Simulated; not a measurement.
# Zone-centre vibrations of SiO₂

SiO₂ in the tetragonal space group P4₂/mnm, a = 4.236 Å and c = 2.690 Å. The modes were computed with PBE by linear response, at the computed lattice constants. Each line is drawn with a width of 12 cm⁻¹, chosen for the plot; the lines are those of transverse modes, and the longitudinal ones of polar modes lie higher.

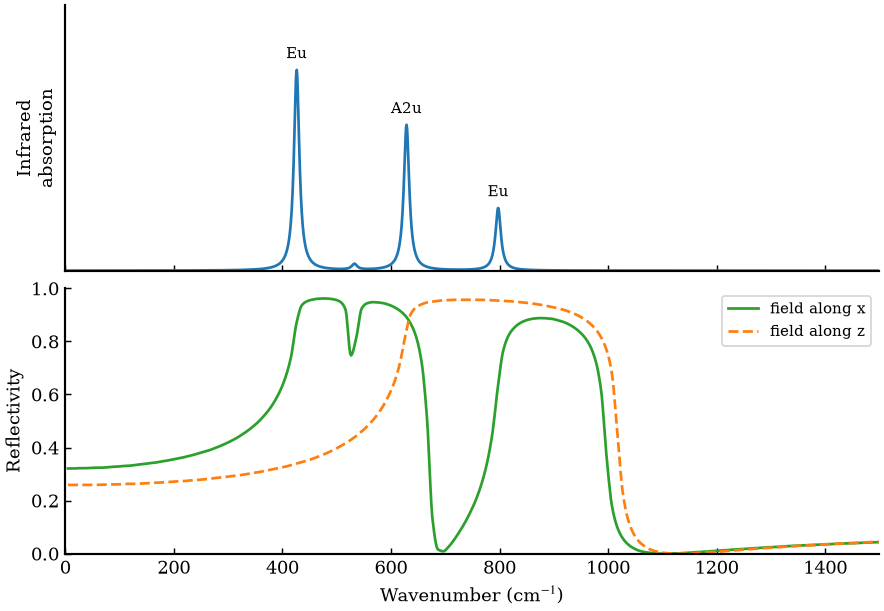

The primitive cell has six atoms, so there are 15 optical modes at the zone centre; they fall on 11 frequencies. The strongest infrared line is the Eu one at 426.2 cm⁻¹. With the field along x more than 80 % of the light is reflected from about 420 to 525 cm⁻¹, from about 535 to 650 cm⁻¹ and from about 815 to 960 cm⁻¹: reststrahlen bands. The reflectivity treats each mode as an oscillator whose damping is assumed to be 2 % of its frequency.

```
frequency (cm⁻¹)  modes  symmetry  infrared (strongest = 100)
           221.6      1       B1g                           0
           369.4      1       B1u                           0
           426.2      2        Eu                         100
           532.6      2        Eu                         2.9
           558.2      2        Eg                           0
           571.6      1       A2g                           0
           628.6      1       A2u                          73
           718.9      1       A1g                           0
           722.8      1       B1u                           0
           797.4      2        Eu                          31
           905.1      1       B2g                           0
```

Run time: 35 s on 4 threads of Intel Xeon at 2.70GHz, shared host (DFPT phonons, PBE, SiO2, 6 atoms, k-mesh 6×6×8, cutoff 420 eV).
